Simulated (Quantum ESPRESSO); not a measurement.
# Zone-centre vibrations of Se

Selenium (Se, space group P3₁21, No. 152); a = 3.942 Å and c = 5.120 Å. The modes were computed with LDA in Quantum ESPRESSO (a plane-wave cutoff of 1170 eV and 6 × 6 × 4 k-points), at the computed lattice constants. Each line is drawn with a width of 4 cm⁻¹, chosen for the plot; the lines are those of transverse modes, and the longitudinal ones of polar modes lie higher.

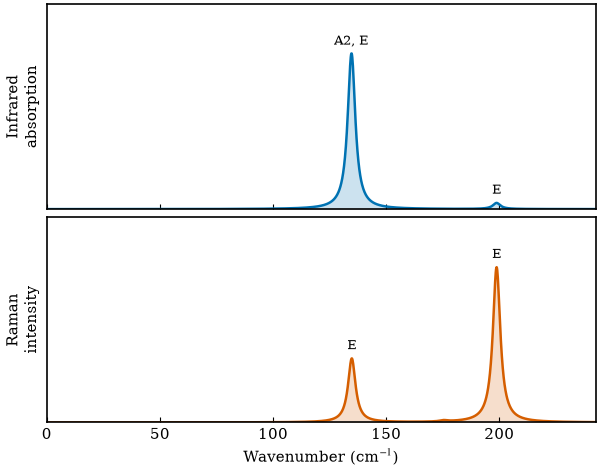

## Exercises

1. At which wavenumber is the strongest infrared line?
2. How many lines does the infrared spectrum show, counting those above 3 % of the strongest?
3. Is there a mode that shows in both spectra, and what does that say about the crystal?

## Answers

1. 134.8 cm⁻¹.
2. Three, although there are 6 optical modes at the zone centre.
3. Yes, at 135 and 199 cm⁻¹, so the crystal has no centre of inversion.

```
frequency (cm⁻¹)  modes  symmetry  infrared (strongest = 100)  Raman (strongest = 100)
           134.2      1        A2                          28                        0
           134.8      2         E                         100                       41
           175.4      1        A1                           0                      0.8
           198.8      2         E                         4.9                      100
```

Wall times in the study that this comes from, which may hold more runs than are used here (LDA, Se, 3 atoms, k-mesh 6×6×4, cutoff 86 Ry), on shared hosts:

| program | run | hardware | wall time |
| --- | --- | --- | --- |
| Quantum ESPRESSO's pw.x | SCF | 8 MPI ranks of Arm Neoverse V2 | 8.8 s |
| Quantum ESPRESSO's ph.x | phonons by linear response | 8 MPI ranks of Arm Neoverse V2 | 19 min |
| Quantum ESPRESSO's dynmat.x | zone-centre modes, IR and Raman | 1 thread of Arm Neoverse V2 | 0.46 s |

Each time is that of one step. Some steps read the files of earlier runs, which need not all be listed here.

[This study's Quantum ESPRESSO runs used a patched development version (8.0dev).]
